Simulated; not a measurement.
**LaAg: elastic constants**

The task, for LaAg: relax to small forces and stress and compute the elastic constants.

Computed with an electronic-structure code (DFT PBE, scalar-relativistic, plane waves, PAW, unless a step's input says otherwise).

1 further run of the same task is left out (set aside as unsound or not needed).

### 1 Starting point

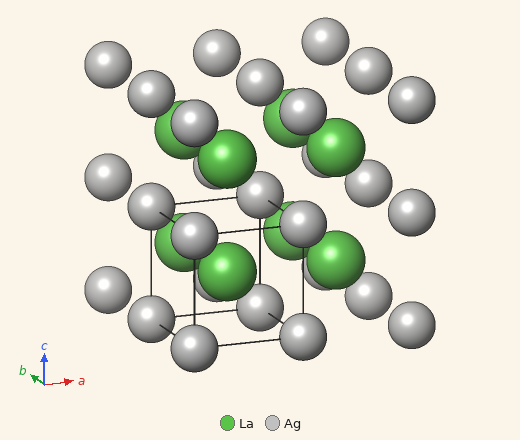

The starting structure, seen slightly off an axis (lanthanum green, silver light grey). 2×2×2 cells are drawn. Atoms on the faces are drawn again on the opposite ones.

Structure file:

```cif
data_structure
_symmetry_space_group_name_H-M 'P 1'
_symmetry_Int_Tables_number 1
_cell_length_a 3.8306
_cell_length_b 3.8306
_cell_length_c 3.8306
_cell_angle_alpha 90.000
_cell_angle_beta 90.000
_cell_angle_gamma 90.000
_cell_volume 56.21
loop_
_atom_site_label
_atom_site_type_symbol
_atom_site_fract_x
_atom_site_fract_y
_atom_site_fract_z
_atom_site_occupancy
La1 La 0.50000 0.50000 0.50000 1
Ag1 Ag 0.00000 0.00000 0.00000 1
```

This cell was relaxed beforehand with the same method: volume 28.11 Å³/atom, gap on the mesh none (metal).

### 2 Relaxing to 0.001 eV/Å, with the smearing for a metal

The response runs start from a cell at rest, found with their own mesh and filling of the bands.

The input, input.yaml:

```yaml
crystal:
  lattice:
    - [3.8306449436, 0.0, 0.0]
    - [0.0, 3.8306449436, 0.0]
    - [0.0, 0.0, 3.8306449436]
  atoms:
    - { symbol: La, position: [0.5, 0.5, 0.5] }
    - { symbol: Ag, position: [0.0, 0.0, 0.0] }
basis:
  ecutwfc: 420
kpoints:
  mp_grid: { grid: [12, 12, 12] }
hamiltonian:
  xc: pbe
scf:
  occupations: { method: fermi_dirac, width: 0.15 }
output:
  forces: true
  stress: true
  eigenvalues: true
relax:
  adjacent_minimum: "off"
  f_tol: 0.001
  max_steps: 60
  cell: { stress_tol: 0.01 }
```

Run with:

```console
$ dft run input.yaml --threads 1 --pin off --max-ram 2560MiB --backend cpu --events-out ev --progress --plain --runs-dir out
```

Standard output, cut to the lines that bear on the results:

```text
Warning: RAYON_NUM_THREADS=1 ignored (pool sized by the plan → 1); use --threads N
band count auto-derived: 21 (N_el = 30.0; filled up to band 15; 19 by the electrons, moments and atoms)
[...]
Pseudopotentials: kind: paw
Pseudopotential: La, paw, valence charge 11, recommended cutoff 420 eV (normal), La.paw
Pseudopotential: Ag, paw, valence charge 19, recommended cutoff 420 eV (normal), Ag.paw
Functional definition: PBE
[...]
Crystal: 2 atoms, lattice volume = 56.210 Å³
Basis set: ecut = 420 eV, 1045 PW (Γ), exchange–correlation on 54×54×54 points (8 copies of the dense FFT grid, shifted against one another)
Bands: 21, of which v1, the nominal top of the filled ones, is band 15 counted from 1 (14 counted from 0)
Symmetry: 48 space group operations
Space group: Pm-3m (ITA 221), of the structure as read, at distance tolerance 3.8e-5 Å
k-points: 84 of 1728
[...]
SCF iter   1: F=—  HF=-13841.260793 eV  |F-HF|=—  |Δ(HF+E_count)|=         —  Δρ=1.35e-3  dr2=7.82e-4  ethr=1.77e-3  ⟨swp⟩=3.6  Hψ=6494  notcnv=0
[...]
relax step   1: F+E_penalty+E_count = -13841.26081271 eV  Δ(F+E_penalty+E_count) = +0.000e0 eV  max|allowed force component| = 1.118e-30 eV/Å  Δτ_max = 0.0000 Å  P = +0.106 GPa  Ω = 56.210 Å³  (6 SCF iters, dr2 threshold 1.00e-7 eV, accepted)
[...]
relax step   3: F+E_penalty+E_count = -13841.26083516 eV  Δ(F+E_penalty+E_count) = -4.457e-6 eV  max|allowed force component| = 1.183e-30 eV/Å  Δτ_max = 0.0000 Å  P = -0.000 GPa  Ω = 56.329 Å³  energy of the carried Pulay correction = -1.683e-5 eV  (5 SCF iters, dr2 threshold 9.49e-10 eV, accepted)
[...]
relax step   4: F+E_penalty+E_count = -13841.26084992 eV  Δ(F+E_penalty+E_count) = -1.477e-5 eV  max|allowed force component| = 6.245e-31 eV/Å  Δτ_max = 0.0000 Å  P = -0.000 GPa  Ω = 56.329 Å³  stress off target by 2.37e-4 GPa  SCF on the basis re-selected at this cell (its energy is not [...]
SCF converged after 5 iterations
Free energy (F): -13841.260850 eV
[...]
E sigma→0 (E₀):  -13841.178299 eV
Entropy (-TS):   -0.165103 eV (-82.551 meV/atom)
Fermi energy:    12.605051 eV
[...]
--- Forces (eV/Å), atoms counted from 1 ---
  atom   1  La     0.00000000    -0.00000000    -0.00000000
  atom   2  Ag     0.00000000    -0.00000000     0.00000000
[...]
--- Stress (GPa, compression-positive) ---
       -0.000237       0.000000      -0.000000
        0.000000      -0.000237       0.000000
       -0.000000       0.000000      -0.000237
  P = ⅓ Tr σ = -0.0002 GPa (-0.002 kbar)
--- Band table (eV; the first three rows and the last of 84) ---
[... band rows left out ...]
[...]
--- Relaxed structure (3 steps of the walk, 3 accepted, 1 SCFs on fresh bases) ---
  F+E_penalty+E_count = -13841.26084992 eV   max|allowed force component| = 6.245e-31 eV/Å   (the final SCF, on the basis selected at the relaxed cell)
  cell:  # Å, volume = 56.3294 Å³
    - [3.8333498900857967, 3.209883240645393e-34, -3.209883240645393e-35]
    - [3.5308715647099323e-34, 3.8333498900857967, 4.012354050806741e-36]
    - [-3.209883240645393e-35, 4.012354050806741e-36, 3.8333498900857967]
  atoms:
    - { symbol: La, position: [0.5, 0.5, 0.5] }
    - { symbol: Ag, position: [-4.075627318535034e-40, -1.0228863702808188e-38, 9.526371680420958e-49] }
```

Wall time 40 s (1 thread of an x86-64 CPU, shared host); peak memory 0.43 GiB.

The steps of the relaxation:

| step | E - E(step 1) (eV/cell) | largest force component (eV/Å) | pressure (GPa) | volume (Å³) |
| --- | --- | --- | --- | --- |
| 1 | 0.0000 | 0.0000 | 0.11 | 56.21 |
| 2 | 0.0000 | 0.0000 | -0.02 | 56.35 |
| 3 | 0.0000 | 0.0000 | 0.00 | 56.33 |
| 4 | 0.0000 | 0.0000 | 0.00 | 56.33 |

Step 1 is the start. Step 4 repeats the geometry before it on a plane-wave basis chosen anew for that cell, so its energy need not be comparable with the rows above.

|  | before | after | change |
| --- | --- | --- | --- |
| a (Å) | 3.831 | 3.833 | +0.1 % |
| b (Å) | 3.831 | 3.833 | +0.1 % |
| c (Å) | 3.831 | 3.833 | +0.1 % |
| volume (Å³/atom) | 28.11 | 28.16 | +0.2 % |
| shortest distance (Å) | 3.317 | 3.320 | +0.1 % |
| space group (0.01 Å) | Pm-3m | Pm-3m | same |

Forces and stress were held to the start's 48 operations: a distortion of lower symmetry was not tested.

### 3 Elastic constants, atoms relaxed

The input, input.yaml:

```yaml
crystal:
  lattice:
    - [3.8333498901, 0.0, 0.0]
    - [0.0, 3.8333498901, 0.0]
    - [0.0, 0.0, 3.8333498901]
  atoms:
    - { symbol: La, position: [0.5, 0.5, 0.5] }
    - { symbol: Ag, position: [0.0, 0.0, 0.0] }
basis:
  ecutwfc: 420
kpoints:
  mp_grid: { grid: [12, 12, 12] }
hamiltonian:
  xc: pbe
scf:
  occupations: { method: fermi_dirac, width: 0.15 }
output:
  forces: true
  stress: true
  eigenvalues: true
elastic:
  mode: relaxed_ion
  amplitude: 0.005
```

Run with:

```console
$ dft run input.yaml --threads 1 --pin off --max-ram 2560MiB --backend cpu --events-out ev --progress --plain --runs-dir out
```

Standard output:

```text
Warning: RAYON_NUM_THREADS=1 ignored (pool sized by the plan → 1); use --threads N
band count auto-derived: 27 (N_el = 30.0; filled up to band 15; 19 by the electrons, moments and atoms)
Engine: dft, x86_64-unknown-linux-gnu
[... 4 set-up lines as earlier in the session ...]
  parameter kappa = 0.804
  parameter beta = 0.06672455060314922
  exchange = pbe_x(kappa = kappa, mu = beta*pi^2/3)
  correlation = pbe_c(beta = beta)
Crystal: 2 atoms, lattice volume = 56.329 Å³
Basis set: ecut = 420 eV, 1141 PW (Γ), exchange–correlation on 54×54×54 points (8 copies of the dense FFT grid, shifted against one another)
Bands: 27, of which v1, the nominal top of the filled ones, is band 15 counted from 1 (14 counted from 0)
[... 2 set-up lines as earlier in the session ...]
k-points: 84 of 1728
Non-local potential: La, projectors of the file, l = 0: 3, l = 1: 2, l = 2: 2, l = 3: 3
Non-local potential: Ag, projectors of the file, l = 0: 3, l = 1: 2, l = 2: 2, l = 3: 1
PAW form: soft (Blöchl's): semilocal exchange-correlation on the pseudo side does not see the compensation charge
PAW one-centre angular grid: La, 590 points (default); XC on 64 Gauss nodes
PAW one-centre angular grid: Ag, 590 points (default); XC on 64 Gauss nodes
Initial density: superposition of atomic densities (neutral atoms: chi_scale 0, normalization atom), corrected by the library's trained network
Initial wavefunctions: pseudopotential atomic-orbital guess
Functional: x = pbe(κ = 0.804, μ = 0.2195149727645171), c = pbe(β = 0.06672455060314922)
SCF iter   1: F=—  HF=-13841.260648 eV  |F-HF|=—  |Δ(HF+E_count)|=         —  Δρ=1.36e-3  dr2=8.03e-4  ethr=1.77e-3  ⟨swp⟩=4.5  Hψ=8069  notcnv=0
preconditioner: auto → Kerker (q_TF=auto, 2.456 Å⁻¹)  [metal: Δε(μ)=0.023 eV  Ē_g=9.933 eV  σ=0.150 eV  W_gap=0.04  n_scr=18 (ndim 8)  ℏωp=22.1 eV  f_vac=0.000  D(μ)=2.18/eV (n_scr^D=18)]
SCF iter   2: F=—  HF=-13841.260813 eV  |F-HF|=—  |Δ(HF+E_count)|=   1.65e-4  Δρ=8.27e-4  dr2=3.48e-4  ethr=2.68e-6  ⟨swp⟩=2.3  Hψ=4287  notcnv=0
SCF iter   3: F=—  HF=-13841.260869 eV  |F-HF|=—  |Δ(HF+E_count)|=   5.57e-5  Δρ=1.42e-4  dr2=1.68e-5  ethr=1.16e-6  ⟨swp⟩=3.0  Hψ=3393  notcnv=0
SCF iter   4: F=—  HF=-13841.260856 eV  |F-HF|=—  |Δ(HF+E_count)|=   1.31e-5  Δρ=4.65e-5  dr2=1.12e-6  ethr=5.61e-8  ⟨swp⟩=2.1  Hψ=3127  notcnv=0
SCF iter   5: F=—  HF=-13841.260856 eV  |F-HF|=—  |Δ(HF+E_count)|=   3.73e-7  Δρ=2.53e-5  dr2=2.56e-7  ethr=3.74e-9  ⟨swp⟩=2.0  Hψ=3400  notcnv=0
SCF iter   6: F=—  HF=-13841.260856 eV  |F-HF|=—  |Δ(HF+E_count)|=   7.37e-9  Δρ=5.61e-6  dr2=1.51e-8  ethr=8.53e-10  ⟨swp⟩=2.5  Hψ=3292  notcnv=0
SCF iter   7: F=—  HF=-13841.260856 eV  |F-HF|=—  |Δ(HF+E_count)|=   5.81e-9  Δρ=1.53e-6  dr2=1.63e-9  ethr=5.02e-11  ⟨swp⟩=2.6  Hψ=3399  notcnv=0
SCF iter   8: F=—  HF=-13841.260856 eV  |F-HF|=—  |Δ(HF+E_count)|=  3.17e-10  Δρ=3.00e-7  dr2=5.97e-11  ethr=5.42e-12  ⟨swp⟩=2.2  Hψ=2578  notcnv=0
SCF iter   9: F=—  HF=-13841.260856 eV  |F-HF|=—  |Δ(HF+E_count)|=  5.46e-12  Δρ=5.07e-8  dr2=1.27e-12  ethr=1.99e-13 (applied; sched 1.00e-12)  ⟨swp⟩=2.4  Hψ=3425  notcnv=0
SCF iter  10: F=—  HF=-13841.260856 eV  |F-HF|=—  |Δ(HF+E_count)|=  1.82e-12  Δρ=1.44e-8  dr2=1.31e-13  ethr=4.23e-15 (applied; sched 1.00e-12)  ⟨swp⟩=2.3  Hψ=3770  notcnv=0
[... 1 line left out ...]
SCF 1 converged in 11 iterations: F = -13841.260856 eV  dr2 = 3.90e-15
Crystal: 2 atoms, lattice volume = 55.766 Å³
Basis set: ecut = 420 eV, 1069 PW (Γ), exchange–correlation on 54×54×54 points (8 copies of the dense FFT grid, shifted against one another)
Symmetry: 16 space group operations
k-points: 196 of 1728
Initial density: handed on by an earlier stage of this run
Initial wavefunctions: those handed on with the density
[... 2 lines left out ...]
preconditioner: auto → Kerker (q_TF=auto, 2.460 Å⁻¹)  [metal: Δε(μ)=0.018 eV  Ē_g=9.942 eV  σ=0.150 eV  W_gap=0.03  n_scr=18 (ndim 8)  ℏωp=22.2 eV  f_vac=0.000  D(μ)=2.20/eV (n_scr^D=18)]
[... 9 lines left out ...]
SCF 2 converged in 10 iterations: F = -13841.259762 eV  dr2 = 8.19e-14
Crystal: 2 atoms, lattice volume = 56.893 Å³
[... 2 lines left out ...]
preconditioner: auto → Kerker (q_TF=auto, 2.452 Å⁻¹)  [metal: Δε(μ)=0.006 eV  Ē_g=9.884 eV  σ=0.150 eV  W_gap=0.01  n_scr=18 (ndim 8)  ℏωp=22.0 eV  f_vac=0.000  D(μ)=2.21/eV (n_scr^D=18)]
[... 7 lines left out ...]
SCF 3 converged in 8 iterations: F = -13841.259784 eV  dr2 = 2.51e-14
Crystal: 2 atoms, lattice volume = 56.611 Å³
[... 1 line left out ...]
preconditioner: auto → Kerker (q_TF=auto, 2.454 Å⁻¹)  [metal: Δε(μ)=0.011 eV  Ē_g=9.907 eV  σ=0.150 eV  W_gap=0.02  n_scr=18 (ndim 8)  ℏωp=22.1 eV  f_vac=0.000  D(μ)=2.20/eV (n_scr^D=18)]
[... 4 lines left out ...]
SCF 4 converged in 5 iterations: F = -13841.260588 eV  dr2 = 5.36e-14
Crystal: 2 atoms, lattice volume = 56.048 Å³
[... 1 line left out ...]
preconditioner: auto → Kerker (q_TF=auto, 2.458 Å⁻¹)  [metal: Δε(μ)=0.018 eV  Ē_g=9.949 eV  σ=0.150 eV  W_gap=0.03  n_scr=18 (ndim 8)  ℏωp=22.2 eV  f_vac=0.000  D(μ)=2.19/eV (n_scr^D=18)]
[... 4 lines left out ...]
SCF 5 converged in 5 iterations: F = -13841.260585 eV  dr2 = 5.00e-15
Crystal: 2 atoms, lattice volume = 56.328 Å³
Basis set: ecut = 420 eV, 1101 PW (Γ), exchange–correlation on 54×54×54 points (8 copies of the dense FFT grid, shifted against one another)
Symmetry: 8 space group operations
k-points: 301 of 1728
[... 2 lines left out ...]
preconditioner: auto → Kerker (q_TF=auto, 2.456 Å⁻¹)  [metal: Δε(μ)=0.006 eV  Ē_g=9.928 eV  σ=0.150 eV  W_gap=0.01  n_scr=18 (ndim 8)  ℏωp=22.1 eV  f_vac=0.000  D(μ)=2.20/eV (n_scr^D=18)]
[... 7 lines left out ...]
SCF 6 converged in 8 iterations: F = -13841.260487 eV  dr2 = 4.53e-14
[... 6 lines left out ...]
SCF iter   6: F=—  HF=-13841.260487 eV  |F-HF|=—  |Δ(HF+E_count)|=  7.28e-12  Δρ=4.60e-8  dr2=1.23e-12  ethr=9.62e-14 (applied; sched 1.00e-12)  ⟨swp⟩=2.5  Hψ=12239  notcnv=0
SCF iter   7: F=-13841.260487 eV  HF=-13841.260487 eV  |F-HF|=1.82e-12  |Δ(HF+E_count)|=  1.82e-12  Δρ=1.05e-8  dr2=7.66e-14  ethr=1.00e-12  ⟨swp⟩=3.5  Hψ=28987  notcnv=0
SCF 7 converged in 7 iterations: F = -13841.260487 eV  dr2 = 7.66e-14
Basis set: ecut = 420 eV, 1109 PW (Γ), exchange–correlation on 54×54×54 points (8 copies of the dense FFT grid, shifted against one another)
SCF iter   1: F=—  HF=-13841.260765 eV  |F-HF|=—  |Δ(HF+E_count)|=         —  Δρ=1.64e-6  dr2=3.72e-11  ethr=1.00e-12  ⟨swp⟩=9.1  Hψ=50956  notcnv=0
preconditioner: auto → Kerker (q_TF=auto, 2.456 Å⁻¹)  [metal: Δε(μ)=0.003 eV  Ē_g=9.928 eV  σ=0.150 eV  W_gap=0.01  n_scr=18 (ndim 8)  ℏωp=22.1 eV  f_vac=0.000  D(μ)=2.20/eV (n_scr^D=18)]
SCF iter   2: F=—  HF=-13841.260765 eV  |F-HF|=—  |Δ(HF+E_count)|=   7.20e-9  Δρ=8.31e-7  dr2=9.82e-12  ethr=1.24e-13 (applied; sched 1.00e-12)  ⟨swp⟩=1.1  Hψ=10627  notcnv=0
SCF iter   3: F=—  HF=-13841.260765 eV  |F-HF|=—  |Δ(HF+E_count)|=   2.48e-9  Δρ=5.52e-8  dr2=6.18e-13  ethr=3.27e-14 (applied; sched 1.00e-12)  ⟨swp⟩=2.8  Hψ=11135  notcnv=0
SCF iter   4: F=-13841.260765 eV  HF=-13841.260765 eV  |F-HF|=1.82e-12  |Δ(HF+E_count)|=  9.09e-12  Δρ=6.25e-9  dr2=9.14e-15  ethr=1.00e-12  ⟨swp⟩=4.7  Hψ=23280  notcnv=0
SCF 8 converged in 4 iterations: F = -13841.260765 eV  dr2 = 9.14e-15
SCF iter   1: F=—  HF=-13841.260765 eV  |F-HF|=—  |Δ(HF+E_count)|=         —  Δρ=1.64e-6  dr2=3.71e-11  ethr=1.00e-12  ⟨swp⟩=9.0  Hψ=51899  notcnv=0
SCF iter   2: F=—  HF=-13841.260765 eV  |F-HF|=—  |Δ(HF+E_count)|=   7.20e-9  Δρ=8.31e-7  dr2=9.80e-12  ethr=1.24e-13 (applied; sched 1.00e-12)  ⟨swp⟩=1.1  Hψ=10635  notcnv=0
SCF iter   3: F=—  HF=-13841.260765 eV  |F-HF|=—  |Δ(HF+E_count)|=   2.48e-9  Δρ=5.48e-8  dr2=6.31e-13  ethr=3.27e-14 (applied; sched 1.00e-12)  ⟨swp⟩=2.7  Hψ=10836  notcnv=0
SCF iter   4: F=-13841.260765 eV  HF=-13841.260765 eV  |F-HF|=3.64e-12  |Δ(HF+E_count)|=  7.28e-12  Δρ=6.29e-9  dr2=9.04e-15  ethr=1.00e-12  ⟨swp⟩=4.7  Hψ=23270  notcnv=0
SCF 9 converged in 4 iterations: F = -13841.260765 eV  dr2 = 9.04e-15
SCF converged after 11 iterations
Free energy (F): -13841.260856 eV
Harris-Foulkes:  -13841.260856 eV  (|F-HF|=0.00e0)
Internal energy: -13841.095686 eV  (E = F + TS)
E sigma→0 (E₀):  -13841.178271 eV
Entropy (-TS):   -0.165170 eV (-82.585 meV/atom)
Fermi energy:    12.605053 eV
--- Per-component energies (eV) ---
  E_band       = -361.178340
  E_kinetic    = 718.409412
  E_local      = -3390.088836  (includes V_loc(G=0)·N_el)
  E_nonlocal   = 173.721534
  E_hartree    = 1496.369711
  E_xc         = -323.963736
  E_vxc        = -382.060533  (∫ρ·V_xc dr)
  E_paw        = -9317.359154  (= ΣΔE_a)
  E_vpaw       = -473.899643  (= ΣTr[D̂ρ^β])
  E_aug_tail   = 0.000309  (compensation charges beyond the density's cutoff)
  E_ewald      = -3198.184925
  E_smearing   = -0.165170  (= −TS)
  E_closure    = 0.000000  (closes the sum)
  Σ components = -13841.260856   (vs F -13841.260856, Δ=0.00e0)
--- Forces (eV/Å), atoms counted from 1 ---
  atom   1  La     0.00000000    -0.00000000     0.00000000
  atom   2  Ag    -0.00000000     0.00000000    -0.00000000
  max |Σ_I F_I| component: 7.36e-30 eV/Å
--- Stress (GPa, compression-positive) ---
        0.000073       0.000000       0.000000
        0.000000       0.000073      -0.000000
        0.000000      -0.000000       0.000073
  P = ⅓ Tr σ = 0.0001 GPa (0.001 kbar)
--- Band table (eV; the first three rows and the last of 84) ---
  k-point 0: bands = ["-79.6824", "-43.1380", "-43.1380", "-43.1380", "-20.5284", "-3.9264", "-3.9264", "-3.9264", "7.4798", "7.4798", "7.4879", "8.0598", "8.0598", "8.0598", "12.7968", "12.7968", "14.0822", "14.0822", "14.0822", "14.1026", "14.1026", "14.1026", "14.3197", "17.0193", "17.0193", "17.0193", "18.9181"]
  k-point 1: bands = ["-79.6824", "-43.1381", "-43.1380", "-43.1380", "-20.5249", "-3.9749", "-3.9231", "-3.9231", "7.4937", "7.5205", "7.6002", "8.0576", "8.0576", "8.0630", "12.7823", "12.8481", "14.0466", "14.0818", "14.0818", "14.0992", "14.1107", "14.1107", "14.3220", "16.6173", "16.6173", "17.0065", "18.5678"]
  k-point 2: bands = ["-79.6824", "-43.1385", "-43.1379", "-43.1379", "-20.5154", "-4.1042", "-3.9140", "-3.9140", "7.5320", "7.6308", "7.9209", "8.0520", "8.0520", "8.0719", "12.7418", "12.9430", "13.9427", "14.0780", "14.0780", "14.0899", "14.1341", "14.1341", "14.3284", "15.9156", "15.9156", "16.9714", "17.9398"]
  k-point 83: bands = ["-79.6823", "-43.1396", "-43.1396", "-43.1396", "-20.3793", "-4.4051", "-4.4051", "-4.4051", "7.9780", "7.9780", "7.9780", "8.4215", "8.4215", "11.0365", "11.0365", "11.0365", "12.6976", "14.1244", "14.1244", "14.1244", "14.3530", "14.3530", "14.3530", "15.7008", "18.4587", "18.4587", "19.8942"]
--- Elastic constants: 2 strain directions × 4 members + reference (group order 48) ---
  dense FFT box of the reference and of every strained cell: 27×27×27
  strains applied: 11, 23; error gains: componentwise 1.00 (the most a stress slope's error grows in a printed constant), spectral 1.73 (1 for all six strains in a standard setting)
  C = ∂σ_k/∂η_j (tension-positive GPa; Voigt order 11 22 33 23 13 12):
        61.738     43.968     43.968     -0.000     -0.000     -0.000
        43.968     61.738     43.968     -0.000     -0.000     -0.000
        43.968     43.968     61.738     -0.000     -0.000     -0.000
        -0.000      0.000     -0.000     21.106      0.000     -0.000
         0.000      0.000     -0.000     -0.000     21.106      0.000
         0.000     -0.000      0.000      0.000      0.000     21.106
  reference stress σ⁰ (GPa):     -0.000     -0.000     -0.000      0.000     -0.000     -0.000
  C* (energy form; C + prestress term) asymmetry max|C*_kj − C*_jk| = 1.421e-14 GPa — a small one proves nothing (zero by symmetry where the batch's group is 432, −43m or m−3m); a large one is finite-difference/SCF noise where every solve meets its electron count
  moduli (Voigt/Reuss/Hill, GPa): K = 49.89/49.89/49.89   G = 16.22/13.62/14.92   E = 40.69   ν = 0.364
  mechanically stable: yes (min eigenvalue of sym C = 17.77 GPa)
  strain η (Voigt 11):  stress-route row diagonal C_11 = 61.74 GPa, energy-path curvature d²(F+E_count+ΔE)/dδ²/Ω₀ = 61.75 GPa
    cells at ±δ against ±2δ: C31 43.97 and 43.99 GPa, apart by 0.03 % of the column's largest entry
         δ    σ_11 (GPa)             F (eV)   n_scf  n_hpsi   n_pw
    -1.000e-2      -0.6260      -13841.2597616      10  100246   1112   relax 0 steps, max|allowed force component| 1.04e-30 eV/Å
    -5.000e-3      -0.3109      -13841.2605847       5   77634   1112   relax 0 steps, max|allowed force component| 1.97e-30 eV/Å
     5.000e-3       0.3065      -13841.2605875       5   75185   1141   relax 0 steps, max|allowed force component| 7.89e-31 eV/Å
     1.000e-2       0.6084      -13841.2597837       8   84428   1141   relax 0 steps, max|allowed force component| 3.94e-31 eV/Å
  strain η (Voigt 23):  stress-route row diagonal C_44 = 21.11 GPa, energy-path curvature d²(F+E_count+ΔE)/dδ²/Ω₀ = 21.11 GPa
    cells at ±δ against ±2δ: C44 21.11 and 21.10 GPa, apart by 0.01 % of the column's largest entry
         δ    σ_23 (GPa)             F (eV)   n_scf  n_hpsi   n_pw
    -1.000e-2      -0.2110      -13841.2604866       8  149683   1116   relax 0 steps, max|allowed force component| 9.86e-31 eV/Å
    -5.000e-3      -0.1055      -13841.2607645       4  101460   1118   relax 0 steps, max|allowed force component| 6.31e-30 eV/Å
     5.000e-3       0.1055      -13841.2607645       4  100814   1118   relax 0 steps, max|allowed force component| 6.31e-30 eV/Å
     1.000e-2       0.2110      -13841.2604866       7  125179   1116   relax 0 steps, max|allowed force component| 4.26e-29 eV/Å
```

Wall time 4 min (1 thread of an x86-64 CPU, shared host); peak memory 0.67 GiB.

What follows for a polycrystal (Hill averages; density 7.275 g/cm³):

| quantity | value |
| --- | --- |
| bulk modulus B | 49.9 GPa |
| shear modulus G | 14.9 GPa |
| B/G | 3.34 |
| universal anisotropy index | 0.96 |
| sound speeds v_l, v_t | 3097, 1432 m/s |
| Debye temperature Θ | 158 K |

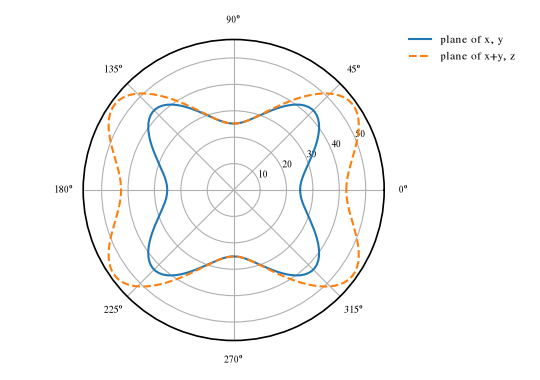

Young's modulus (GPa, as the radius) by direction in planes through the Cartesian axes; the angle runs from the first direction named to the second, and planes that repeat another are left out.

### 4 Summary of results

| quantity | value |
| --- | --- |
| C11, C12, C44 (relaxed-ion) | 62, 44, 21 GPa |
| B, G, E (Hill) (relaxed-ion) | 50, 15, 41 GPa |
| Poisson ratio (relaxed-ion) | 0.36 |
| Debye temperature | 158 K |

**Reading.** It is stable against strain: the least eigenvalue of C is 18 GPa. B/G = 3.34 lies over 1.75, which by Pugh's rule of thumb suggests ductile behaviour; Young's modulus ranges from about 25 to 55 GPa with direction. The runs treat La without spin-orbit coupling. For a metal these values are sensitive to the k mesh.
